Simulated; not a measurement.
# Al₂H₂ (singlet): correlated methods under varied settings

What do other methods and options give for Al₂H₂ (singlet) at this geometry, and how long do they take?

Program: an electronic-structure code, Gaussian basis. Level of theory: the settings change from run to run. These are calculated values, not measurements.

22 further runs of the same task are left out: 7 that didn't finish, 15 set aside as unsound or not needed.

## Step 1: The geometry

The geometry is a PBE0/def2-TZVP stationary point (not a proven minimum) of the parent state, kept for this charge and spin.

4 atoms, charge 0, spin multiplicity 1.

Atoms are counted from 1 here; the program's logs count them from 0.

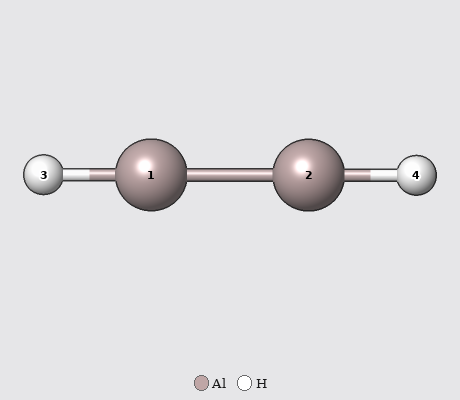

The structure; aluminium light grey, hydrogen white; atoms are numbered from 1 in the order of the file.

## Step 2: CCSD(T)/6-31G

in.yaml reads:

```yaml
crystal:
  periodic: [false, false, false]
  atoms:
    - {symbol: Al, position_ang: [0.000000, 0.000000, 1.150006]}
    - {symbol: Al, position_ang: [0.000000, 0.000000, -1.150006]}
    - {symbol: H, position_ang: [0.000000, 0.000000, 2.724549]}
    - {symbol: H, position_ang: [0.000000, 0.000000, -2.724549]}
basis:
  gaussian: {orbitals: 6-31G, fitting: {mean_field: def2-universal-jkfit}}
magnetization: {spin_polarized: false}
hamiltonian: {xc: {name: B3LYP}}
correlation: {method: ccsd_t, electrons: outside_noble_gas}
output: {forces: true}
```

Launch:

```sh
$ dft run in.yaml --threads 1 --pin off --events-out ev --progress --plain --max-ram 2393MiB
```

Standard output:

```text
Functional definition: B3LYP
  name "B3LYP"
  cite "Stephens, Devlin, Chabalowski & Frisch, J. Phys. Chem. 98, 11623 (1994) doi:10.1021/j100096a001"
  cite "Becke, Phys. Rev. A 38, 3098 (1988) doi:10.1103/PhysRevA.38.3098"
  cite "Lee, Yang & Parr, Phys. Rev. B 37, 785 (1988) doi:10.1103/PhysRevB.37.785"
  cite "Vosko, Wilk & Nusair, Can. J. Phys. 58, 1200 (1980) doi:10.1139/p80-159"
  parameter a0 = 0.2
  parameter ax = 0.72
  parameter ac = 0.81
  exchange = (1 - a0 - ax)*slater_x + ax*b88_x + a0*exact_x
  correlation = (1 - ac)*vwn_rpa_c + ac*lyp_c
292 factors; integrals over basis functions are off by at most 8.7e-2 eV
mean field evaluation 1: about -13222.6057 eV, gradient 7.1e0 eV
mean field evaluation 2: about -13222.6053 eV, gradient 7.1e0 eV
mean field evaluation 4: about -13222.8401 eV, gradient 5.3e-1 eV
mean field evaluation 8: about -13222.8418 eV, gradient 1.5e-4 eV
mean field evaluation 16: about -13222.8418 eV, gradient 2.6e-6 eV
mean field -13222.84181238 eV, -485.9304738409 hartree, gradient 2.2e-6 eV, S^2 0.000000; 2 other end points of the search recorded, 0 dependent functions left out; unrestricted orbitals would lower it
10 core orbitals not correlated: weight in the atoms' cores, before any rotation towards them, 1.000 or more for the frozen orbitals, at most 0.000 for the correlated occupied ones
reference -13192.41103891 eV, -484.8121635426 hartree; 4, 4 occupied and 16, 16 virtual orbitals, 292 factors
second order -1.88655166 eV of doubles, -0.12331119 eV of singles
cycle   1  -2.44038030 eV  change   -4.4e-1 eV  update   7.5e-2
cycle   2  -2.68366700 eV  change   -2.4e-1 eV  update   3.6e-2
cycle   3  -2.70325789 eV  change   -2.0e-2 eV  update   1.2e-2
cycle   4  -2.70588490 eV  change   -2.6e-3 eV  update   6.8e-3
cycle   5  -2.70620322 eV  change   -3.2e-4 eV  update   5.3e-3
cycle   6  -2.70609353 eV  change    1.1e-4 eV  update   4.6e-3
cycle   7  -2.70949152 eV  change   -3.4e-3 eV  update   3.4e-3
cycle   8  -2.71083777 eV  change   -1.3e-3 eV  update   1.0e-3
cycle   9  -2.71035356 eV  change    4.8e-4 eV  update   2.5e-4
cycle  10  -2.71040406 eV  change   -5.1e-5 eV  update   9.2e-5
cycle  11  -2.71039255 eV  change    1.2e-5 eV  update   4.0e-5
cycle  12  -2.71040218 eV  change   -9.6e-6 eV  update   1.4e-5
cycle  13  -2.71039116 eV  change    1.1e-5 eV  update   6.3e-6
cycle  14  -2.71038870 eV  change    2.5e-6 eV  update   1.8e-6
perturbative correction -0.06663579 eV, -0.0024488203 hartree
the calculation of the forces begins
Total energy: -13195.18806340 eV, -484.9142173103 hartree
Atom 0 at     0.000000     0.000000     1.150006 Å, force     0.000000    -0.000000     0.907787 eV/Å
Atom 1 at     0.000000     0.000000    -1.150006 Å, force    -0.000000    -0.000000    -0.907787 eV/Å
Atom 2 at     0.000000     0.000000     2.724549 Å, force    -0.000000     0.000000     0.460263 eV/Å
Atom 3 at     0.000000     0.000000    -2.724549 Å, force    -0.000000     0.000000    -0.460263 eV/Å
Dipole moment:    -0.000000     0.000000    -0.000000 e Å
```

Wall time 1.7 s (1 thread of Arm Neoverse V1, shared host).

From the report: correlation -2.7770 eV; T1 0.015; largest double amplitude 0.18. The orbitals are Kohn-Sham ones, so correlation energy and T1 don't compare with those on Hartree-Fock orbitals.

## Step 3: CCSD on UHF/STO-3G

in.yaml reads:

```yaml
crystal:
  periodic: [false, false, false]
  atoms:
    - {symbol: Al, position_ang: [0.000000, 0.000000, 1.150006]}
    - {symbol: Al, position_ang: [0.000000, 0.000000, -1.150006]}
    - {symbol: H, position_ang: [0.000000, 0.000000, 2.724549]}
    - {symbol: H, position_ang: [0.000000, 0.000000, -2.724549]}
basis:
  gaussian: {orbitals: STO-3G}
magnetization: {spin_polarized: true, initial_magnetization: 0}
correlation: {method: ccsd, electrons: outside_noble_gas}
scf: {omitted_lower_state_checks: [cluster_reference]}
```

Launched as before.

Standard output:

```text
Functional definition: HF
  name "HF"
  cite "Fock, Z. Phys. 61, 126 (1930) doi:10.1007/BF01340294"
  parent pbe
  exchange = exact_x
  correlation = 0
these checks for a lower state are left out or cut short: cluster_reference
211 factors; integrals over basis functions are off by at most 6.5e-5 eV
mean field evaluation 1: about -13028.0494 eV, gradient 1.2e1 eV
mean field evaluation 2: about -13028.0691 eV, gradient 1.2e1 eV
mean field evaluation 4: about -13029.5117 eV, gradient 1.6e-1 eV
mean field evaluation 8: about -13029.5103 eV, gradient 1.4e-5 eV
mean field evaluation 16: about -13029.5682 eV, gradient 3.3e-1 eV
mean field evaluation 32: about -13031.4979 eV, gradient 3.9e0 eV
mean field evaluation 64: about -13030.8592 eV, gradient 1.6e-6 eV
mean field evaluation 96: about -13031.5053 eV, gradient 1.0e0 eV
mean field evaluation 128: about -13031.4811 eV, gradient 3.6e-4 eV
mean field evaluation 160: about -13030.6094 eV, gradient 2.0e-1 eV
mean field -13031.83431398 eV, -478.9110777440 hartree, gradient 1.8e-6 eV, S^2 1.071893; 20 other end points of the search recorded, 0 dependent functions left out
10 core orbitals not correlated: weight in the atoms' cores, before any rotation towards them, 0.999 or more for the frozen orbitals, at most 0.001 for the correlated occupied ones
reference -13031.83431398 eV, -478.9110777440 hartree; 4, 4 occupied and 6, 6 virtual orbitals, 211 factors
second order -1.17731233 eV of doubles, -0.00000000 eV of singles
cycle   1  -1.58413846 eV  change   -4.1e-1 eV  update   8.2e-2
cycle   2  -1.97132900 eV  change   -3.9e-1 eV  update   5.3e-2
cycle   3  -2.02821529 eV  change   -5.7e-2 eV  update   3.0e-2
cycle   4  -2.07067021 eV  change   -4.2e-2 eV  update   2.4e-2
cycle   5  -2.15261925 eV  change   -8.2e-2 eV  update   2.0e-2
cycle   6  -2.17503193 eV  change   -2.2e-2 eV  update   1.1e-2
cycle   7  -2.20260698 eV  change   -2.8e-2 eV  update   7.8e-3
cycle   8  -2.20594114 eV  change   -3.3e-3 eV  update   6.0e-3
cycle   9  -2.21013532 eV  change   -4.2e-3 eV  update   4.5e-3
cycle  10  -2.22366174 eV  change   -1.4e-2 eV  update   3.0e-3
cycle  11  -2.22538416 eV  change   -1.7e-3 eV  update   2.2e-3
cycle  12  -2.22636976 eV  change   -9.9e-4 eV  update   1.8e-3
cycle  13  -2.22681162 eV  change   -4.4e-4 eV  update   1.3e-3
cycle  14  -2.22778713 eV  change   -9.8e-4 eV  update   5.3e-4
cycle  15  -2.22800375 eV  change   -2.2e-4 eV  update   1.9e-4
cycle  16  -2.22801914 eV  change   -1.5e-5 eV  update   5.7e-5
cycle  17  -2.22803076 eV  change   -1.2e-5 eV  update   2.5e-5
cycle  18  -2.22803547 eV  change   -4.7e-6 eV  update   1.2e-5
cycle  19  -2.22803823 eV  change   -2.8e-6 eV  update   5.5e-6
WARN: the results are in doubt because among natural orbitals full CI differs from the method by -0.139 eV
Total energy: -13034.06235221 eV, -478.9929566388 hartree
In doubt: among natural orbitals full CI differs from the method by -0.139 eV
Checks for a lower state left out: cluster_reference
```

Wall time 0.75 s (1 thread of Arm Neoverse V1, shared host).

From the report: ⟨S²⟩ of the determinant 1.072 (pure singlet: 0.00); correlation -2.2280 eV; T1 0.116; largest double amplitude 0.29. The determinant is far from a pure spin state, so its energy mixes those of several spin states (harmless only where they are near-degenerate, as at dissociation). The program marks this result as in doubt; its last lines say why.

## Step 4: CCSDT/cc-pVDZ

in.yaml reads:

```yaml
crystal:
  periodic: [false, false, false]
  atoms:
    - {symbol: Al, position_ang: [0.000000, 0.000000, 1.150006]}
    - {symbol: Al, position_ang: [0.000000, 0.000000, -1.150006]}
    - {symbol: H, position_ang: [0.000000, 0.000000, 2.724549]}
    - {symbol: H, position_ang: [0.000000, 0.000000, -2.724549]}
basis:
  gaussian: {orbitals: cc-pVDZ}
magnetization: {spin_polarized: false}
hamiltonian: {xc: {name: PBE}}
correlation: {method: ccsdt, electrons: outside_noble_gas}
output: {forces: true}
```

Launched as before.

Standard output:

```text
Functional definition: PBE
  name "PBE"
  cite "Perdew, Burke & Ernzerhof, Phys. Rev. Lett. 77, 3865 (1996) doi:10.1103/PhysRevLett.77.3865"
  parent pbe
  parameter kappa = 0.804
  parameter beta = 0.06672455060314922
  exchange = pbe_x(kappa = kappa, mu = beta*pi^2/3)
  correlation = pbe_c(beta = beta)
838 factors; integrals over basis functions are off by at most 1.2e-7 eV
mean field evaluation 1: about -13214.5604 eV, gradient 1.2e1 eV
mean field evaluation 2: about -13214.5547 eV, gradient 1.2e1 eV
mean field evaluation 4: about -13215.3190 eV, gradient 2.1e0 eV
mean field evaluation 8: about -13215.3344 eV, gradient 1.3e0 eV
mean field evaluation 16: about -13214.5604 eV, gradient 1.2e1 eV
mean field evaluation 32: about -13215.3137 eV, gradient 2.2e0 eV
mean field -13215.34862333 eV, -485.6551042222 hartree, gradient 9.3e-7 eV, S^2 0.000000; 4 other end points of the search recorded, 0 dependent functions left out; unrestricted orbitals would lower it
unrestricted determinant -13195.07896743 eV, -484.9102081074 hartree, S^2 1.0189
10 core orbitals not correlated: weight in the atoms' cores, before any rotation towards them, 1.000 or more for the frozen orbitals, at most 0.000 for the correlated occupied ones
reference -13193.79969531 eV, -484.8631957238 hartree; 4, 4 occupied and 32, 32 virtual orbitals, 838 factors
second order -3.36082475 eV of doubles, -0.22491691 eV of singles
cycle   1  -4.10510322 eV  change   -5.2e-1 eV  update   8.5e-2
cycle   2  -4.46111130 eV  change   -3.6e-1 eV  update   4.4e-2
cycle   3  -4.55060579 eV  change   -8.9e-2 eV  update   2.3e-2
cycle   4  -4.54837843 eV  change    2.2e-3 eV  update   1.5e-2
cycle   5  -4.55583995 eV  change   -7.5e-3 eV  update   1.3e-2
cycle   6  -4.56189886 eV  change   -6.1e-3 eV  update   1.2e-2
cycle   7  -4.56950540 eV  change   -7.6e-3 eV  update   1.2e-2
cycle   8  -4.60592388 eV  change   -3.6e-2 eV  update   1.1e-2
cycle   9  -4.64022347 eV  change   -3.4e-2 eV  update   7.6e-3
cycle  10  -4.64344013 eV  change   -3.2e-3 eV  update   4.3e-3
cycle  11  -4.65452887 eV  change   -1.1e-2 eV  update   2.5e-3
cycle  12  -4.65481154 eV  change   -2.8e-4 eV  update   9.2e-4
cycle  13  -4.65633491 eV  change   -1.5e-3 eV  update   4.5e-4
cycle  14  -4.65639504 eV  change   -6.0e-5 eV  update   1.9e-4
cycle  15  -4.65634034 eV  change    5.5e-5 eV  update   8.9e-5
cycle  16  -4.65634530 eV  change   -5.0e-6 eV  update   4.4e-5
cycle  17  -4.65633512 eV  change    1.0e-5 eV  update   1.9e-5
cycle  18  -4.65634808 eV  change   -1.3e-5 eV  update   9.4e-6
cycle  19  -4.65635857 eV  change   -1.0e-5 eV  update   3.9e-6
cycle  20  -4.65636392 eV  change   -5.4e-6 eV  update   2.0e-6
cycle  21  -4.65636536 eV  change   -1.4e-6 eV  update   1.0e-6
cycle  22  -4.65636694 eV  change   -1.6e-6 eV  update   6.0e-7
cycle  23  -4.65636712 eV  change   -1.8e-7 eV  update   2.2e-7
cycle  24  -4.65636761 eV  change   -5.0e-7 eV  update   2.1e-7
cycle   1  -4.65636755 eV  update   1.4e-7
cycle   2  -4.65636758 eV  change   -2.7e-8 eV  update   9.4e-8
WARN: these amplitudes may be one of several solutions (largest doubles amplitude 0.77, level shift 0.00 eV)
the calculation of the forces begins
Total energy: -13198.45606288 eV, -485.0343140761 hartree
Atom 0 at     0.000000     0.000000     1.150006 Å, force     0.000000     0.000000     0.694318 eV/Å
Atom 1 at     0.000000     0.000000    -1.150006 Å, force     0.000000     0.000000    -0.694318 eV/Å
Atom 2 at     0.000000     0.000000     2.724549 Å, force     0.000000    -0.000000     0.052398 eV/Å
Atom 3 at     0.000000     0.000000    -2.724549 Å, force     0.000000    -0.000000    -0.052398 eV/Å
Dipole moment:    -0.000000    -0.000000    -0.000000 e Å
```

It took 20 s on 1 thread of Arm Neoverse V1, shared host.

From the report: correlation -4.6564 eV; T1 0.023; largest double amplitude 0.77. The orbitals are Kohn-Sham ones, so correlation energy and T1 don't compare with those on Hartree-Fock orbitals. The report flags that the cluster equations may have other roots.

## Step 5: BCCD(T) on UHF/cc-pVDZ

Changes to in.yaml since step 4:

```diff
@@ -9,5 +9,6 @@
   gaussian: {orbitals: cc-pVDZ}
-magnetization: {spin_polarized: false}
-hamiltonian: {xc: {name: PBE}}
-correlation: {method: ccsdt, electrons: outside_noble_gas}
+magnetization: {spin_polarized: true, initial_magnetization: 0}
+hamiltonian: {pseudopotentials: {relativity: none}}
+correlation: {method: bccd_t, electrons: outside_noble_gas, diis_vectors: 12}
+accuracy: high
 output: {forces: true}
```

The command is unchanged.

Standard output:

```text
Functional definition: HF
  name "HF"
  cite "Fock, Z. Phys. 61, 126 (1930) doi:10.1007/BF01340294"
  parent pbe
  exchange = exact_x
  correlation = 0
896 factors; integrals over basis functions are off by at most 3.1e-9 eV
mean field evaluation 1: about -13193.5282 eV, gradient 6.5e0 eV
mean field evaluation 2: about -13193.5295 eV, gradient 6.5e0 eV
mean field evaluation 4: about -13194.2655 eV, gradient 2.7e-1 eV
mean field evaluation 8: about -13194.2661 eV, gradient 7.3e-4 eV
mean field evaluation 16: about -13194.2722 eV, gradient 2.9e-1 eV
mean field evaluation 32: about -13193.4524 eV, gradient 6.8e0 eV
mean field evaluation 64: about -13195.0468 eV, gradient 8.0e-1 eV
mean field evaluation 96: about -13194.2661 eV, gradient 7.1e-9 eV
mean field evaluation 128: about -13195.0790 eV, gradient 6.6e-6 eV
mean field evaluation 160: about -13194.2661 eV, gradient 4.0e-4 eV
mean field evaluation 192: about -13195.0790 eV, gradient 8.7e-4 eV
mean field evaluation 224: about -13192.5328 eV, gradient 8.7e-2 eV
mean field evaluation 256: about -13191.4292 eV, gradient 4.3e-2 eV
mean field evaluation 288: about -13192.5246 eV, gradient 6.4e-1 eV
mean field evaluation 320: about -13191.4320 eV, gradient 1.0e-1 eV
mean field evaluation 352: about -13194.2661 eV, gradient 1.2e-2 eV
mean field evaluation 384: about -13191.9189 eV, gradient 3.1e-4 eV
mean field evaluation 416: about -13194.9920 eV, gradient 1.7e0 eV
mean field evaluation 448: about -13192.5212 eV, gradient 3.9e-1 eV
mean field evaluation 480: about -13191.9050 eV, gradient 7.1e-1 eV
mean field evaluation 512: about -13191.4309 eV, gradient 3.1e-2 eV
mean field -13195.07896743 eV, -484.9102081073 hartree, gradient 5.5e-9 eV, S^2 1.018947; 17 other end points of the search recorded, 0 dependent functions left out
determinant -13195.07896743 eV, -484.9102081073 hartree, with singles and doubles -13198.75889761 eV, -485.0454430470 hartree
determinant -13194.27423021 eV, -484.8806345600 hartree, with singles and doubles -13198.31341026 eV, -485.0290716889 hartree
determinant -13194.26609765 eV, -484.8803356938 hartree, with singles and doubles -13198.31804205 eV, -485.0292419041 hartree
determinant -13192.53311012 eV, -484.8166495770 hartree, with singles and doubles -13196.52946330 eV, -484.9635128472 hartree
determinant -13191.91890884 eV, -484.7940780961 hartree, with singles and doubles -13196.15142234 eV, -484.9496200982 hartree
determinant -13195.07896743 eV, -484.9102081073 hartree, with singles and doubles -13198.76665573 eV, -485.0457281527 hartree
determinant -13194.27423021 eV, -484.8806345600 hartree, with singles and doubles -13198.31914039 eV, -485.0292822671 hartree
determinant -13194.26609765 eV, -484.8803356938 hartree, with singles and doubles -13198.32406466 eV, -485.0294632311 hartree
10 core orbitals not correlated: weight in the atoms' cores, before any rotation towards them, 1.000 or more for the frozen orbitals, at most 0.000 for the correlated occupied ones
reference -13195.07896743 eV, -484.9102081073 hartree; 4, 4 occupied and 32, 32 virtual orbitals, 896 factors
second order -2.77667101 eV of doubles, -0.00000000 eV of singles
cycle   1  -3.68354649 eV  change    4.1e-3 eV  update   2.9e-3
cycle   2  -3.68263487 eV  change    9.1e-4 eV  update   9.7e-4
cycle   3  -3.68262229 eV  change    1.3e-5 eV  update   6.3e-4
cycle   4  -3.68311746 eV  change   -5.0e-4 eV  update   5.1e-4
cycle   5  -3.68365529 eV  change   -5.4e-4 eV  update   3.7e-4
cycle   6  -3.68387527 eV  change   -2.2e-4 eV  update   1.8e-4
cycle   7  -3.68390127 eV  change   -2.6e-5 eV  update   5.6e-5
cycle   8  -3.68390231 eV  change   -1.0e-6 eV  update   1.7e-5
cycle   9  -3.68390197 eV  change    3.4e-7 eV  update   5.4e-6
cycle  10  -3.68390176 eV  change    2.0e-7 eV  update   1.6e-6
cycle  11  -3.68390173 eV  change    3.4e-8 eV  update   4.7e-7
cycle  12  -3.68390166 eV  change    7.2e-8 eV  update   1.5e-7
cycle  13  -3.68390186 eV  change   -2.0e-7 eV  update   8.2e-8
cycle  14  -3.68390179 eV  change    6.3e-8 eV  update   4.5e-8
cycle  15  -3.68390177 eV  change    2.5e-8 eV  update   1.8e-8
cycle  16  -3.68390174 eV  change    2.8e-8 eV  update   8.7e-8
cycle  17  -3.68390176 eV  change   -2.0e-8 eV  update   3.6e-8
cycle  18  -3.68390176 eV  change  -8.2e-10 eV  update   1.1e-8
cycle  19  -3.68390176 eV  change   3.6e-10 eV  update   3.7e-9
cycle  20  -3.68390176 eV  change    1.8e-9 eV  update   1.1e-9
cycle  21  -3.68390176 eV  change   4.7e-10 eV  update  3.7e-10
perturbative correction -0.15843045 eV, -0.0058222116 hartree
WARN: the results are in doubt because among natural orbitals full CI differs from the method by +0.580 eV
the calculation of the forces begins
Total energy: -13198.92129964 eV, -485.0514112115 hartree
Atom 0 at     0.000000     0.000000     1.150006 Å, force    -0.000000     0.000000     0.432091 eV/Å
Atom 1 at     0.000000     0.000000    -1.150006 Å, force     0.000000    -0.000000    -0.432091 eV/Å
Atom 2 at     0.000000     0.000000     2.724549 Å, force     0.000000     0.000000     0.067613 eV/Å
Atom 3 at     0.000000     0.000000    -2.724549 Å, force    -0.000000     0.000000    -0.067613 eV/Å
Dipole moment:    -0.000000     0.000000     0.000000 e Å
In doubt: among natural orbitals full CI differs from the method by +0.580 eV
```

It took 15 s on 1 thread of Arm Neoverse V1, shared host; peak memory 0.25 GiB.

From the report: ⟨S²⟩ of the determinant 1.019 (pure singlet: 0.00); correlation -3.8423 eV; largest double amplitude 0.17. The determinant is far from a pure spin state, so its energy mixes those of several spin states (harmless only where they are near-degenerate, as at dissociation). Mind the lines of doubt at the end of the log.

[end of part 1 of 2]
